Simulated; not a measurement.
**GeH− (singlet): trial inputs and their diagnosis**

2 inputs are run for GeH− (singlet) as typed; the log has to tell whether the result can be used and what must change.

Program: an electronic-structure code, Gaussian basis. Level of theory: the settings change from run to run. These are calculated values, not measurements.

**1. The geometry**

The geometry is a PBE0/def2-TZVPD stationary point (not a proven minimum). No spin-orbit coupling is included. The filled d shell of Ge may be among the frozen orbitals whatever the setting's name suggests; the logs give the count.

2 atoms, charge -1, spin multiplicity 1.

Atoms are counted from 1 here; the program's logs count them from 0.

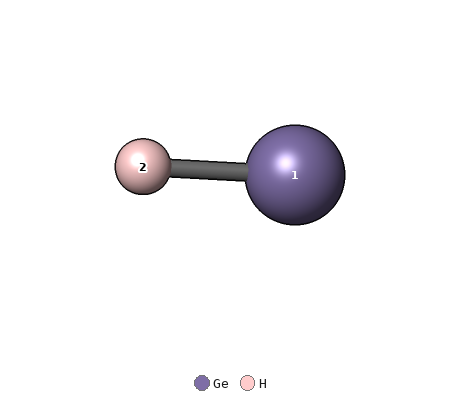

The geometry (germanium purple, hydrogen pink); atoms are numbered from 1 in the order of the file.

**2. Input 1**

File in.yaml:

```yaml
crystal:
  periodic: [false, false, false]
  atoms:
    - {symbol: Ge, position_ang: [0.000000, 0.000000, 0.000000]}
    - {symbol: H, position_ang: [0.000000, 0.000000, 1.633171]}
basis:
  gaussian: {orbitals: x2c-TZVPPall}
total_charge: -1
correlation: {method: fic_mrcisd_q, electrons: outside_noble_gas, active_space: {window: {electrons: 2, orbitals: 200}}}
```

Started as:

```
$ dft run in.yaml --threads 1 --pin off --events-out ev --progress --plain --max-ram 2176MiB
```

The program printed:

```text
Functional definition: HF
  name "HF"
  cite "Fock, Z. Phys. 61, 126 (1930) doi:10.1007/BF01340294"
  parent pbe
  exchange = exact_x
  correlation = 0
397 factors; integrals over basis functions are off by at most 8.4e-4 eV
mean field evaluation 1: about -57077.9385 eV, gradient 1.3e1 eV
mean field evaluation 2: about -57077.9645 eV, gradient 1.3e1 eV
mean field evaluation 4: about -57078.4289 eV, gradient 1.2e0 eV
mean field evaluation 8: about -57078.4397 eV, gradient 8.6e-6 eV
mean field evaluation 16: about -57078.4388 eV, gradient 2.0e-1 eV
mean field evaluation 32: about -57078.4397 eV, gradient 2.2e-6 eV
mean field -57078.43969751 eV, -2097.5939697276 hartree, gradient 2.2e-6 eV, S^2 0.000000; 3 other end points of the search recorded, 0 dependent functions left out; unrestricted orbitals would lower it
reference -57078.43969751 eV, -2097.5939697276 hartree; 17, 17 occupied and 45, 45 virtual orbitals, 397 factors
Error: 2 electrons in 200 orbitals form no window around the highest filled level of the reference
```

Run time: 0.45 s. Hardware: 1 thread of Intel Xeon 6975P-C, shared host.

Diagnosis: The run stopped with an error. The active window can't be built from these electrons and orbitals. Cure: choose counts that fit the spin, the electrons and the basis.

**3. Input 2**

File in.yaml:

```yaml
crystal:
  periodic: [false, false, false]
  atoms:
    - {symbol: Ge, position_ang: [0.000000, 0.000000, 0.000000]}
    - {symbol: H, position_ang: [0.000000, 0.000000, 1.633171]}
basis:
  gaussian: {orbitals: "6-31G*"}
total_charge: -1
magnetization: {spin_polarized: false, initial_magnetization: 1}
correlation: {method: ccsd, electrons: all}
```

Same command.

The program printed:

```text
Error: a molecule whose nuclei and cores have a total charge of 33 cannot have a net charge of -1 together with 1 unpaired electrons
```

Wall time 0.03 s (1 thread of Intel Xeon 6975P-C, shared host).

Diagnosis: The run was refused. The number of unpaired electrons doesn't fit the electron count. To mend it, make charge and initial_magnetization agree.

**4. How the runs ended**

```
input                         level                ended                                                               cause    time
    1  MRCISD+Q(2,200)/x2c-TZVPPall  stopped by an error  the active window can't be built from these electrons and orbitals  0.45 s
    2           CCSD on ROHF/6-31G*              refused     the number of unpaired electrons doesn't fit the electron count  0.03 s
```

1 stopped by an error, 1 refused.
